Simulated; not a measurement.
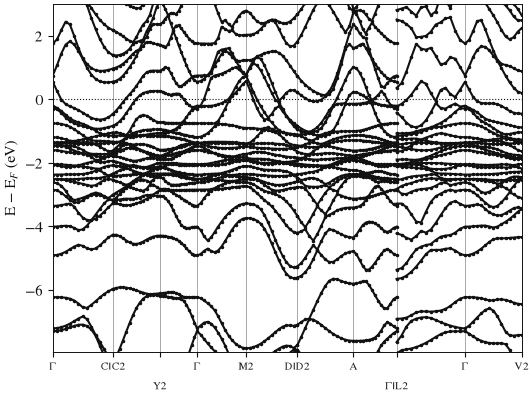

What does this figure show?

Band structure of Ni$_{3}$Sn$_{4}$, space group C2/m, 7 atoms in the cell. Method: DFT PBE, scalar-relativistic, plane waves, PAW, no spin polarisation, 10×10×8 k mesh, 420 eV cutoff, Gaussian smearing of 0.1 eV. Energies are counted from the Fermi level.

A metal: 4 bands cross the Fermi level along this path. Bands cross the Fermi level on every line of the path. At Γ the nearest levels lie 0.20 eV below and 0.55 eV above the Fermi level.

The run has no spin polarisation, so a magnetic state may lie lower.

Timing: a run of the PBE single point behind this (7 atoms in its input) needed 2 min (wall time) on 4 threads of Arm Neoverse V2, with a peak memory of 2.4 GiB. The host was shared with other jobs. The program was a development build.
